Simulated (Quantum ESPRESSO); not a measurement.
# Bands of Mg₃Sb₂ along high-symmetry lines

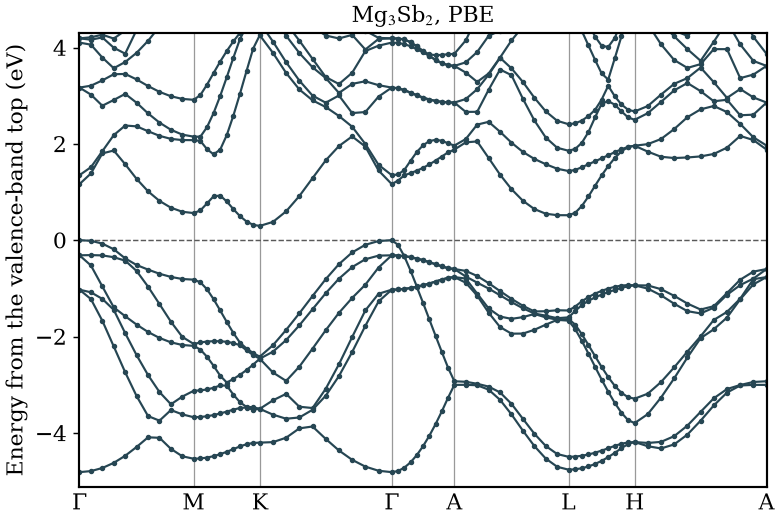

Mg₃Sb₂ in the trigonal space group P3̄m1, with a = 4.582 Å and c = 7.244 Å. The bands below were taken from a PBE calculation by Quantum ESPRESSO (a plane-wave cutoff of 544 eV and 12 × 12 × 6 k-points). Dots are the computed points. Zero is the top of the valence band.

Along this path the valence-band top lies at Γ and the conduction-band bottom at K. The gap between them is 0.30 eV and indirect; the smallest vertical gap is 1.16 eV, at Γ. The uppermost set of filled bands, six in number, spans 4.8 eV on these lines. The run leaves out spin–orbit coupling, which for Sb splits and shifts bands noticeably.

Measured cost of this study's runs, whether or not they are used above (Quantum ESPRESSO's pw.x, PBE, Mg3Sb2, 5 atoms, cutoff 544.2 eV), all on 4 MPI ranks of Intel Xeon Platinum 8375C at 2.90GHz (Ice Lake), shared host:

| run | k-mesh | wall time |
| --- | --- | --- |
| SCF | 12×12×6 | 46 s |
| bands at fixed density | – | 29 s |

Each time is that of one step. Some steps read the files of earlier runs, which need not all be listed here.

[This study's Quantum ESPRESSO runs used version 7.5.]
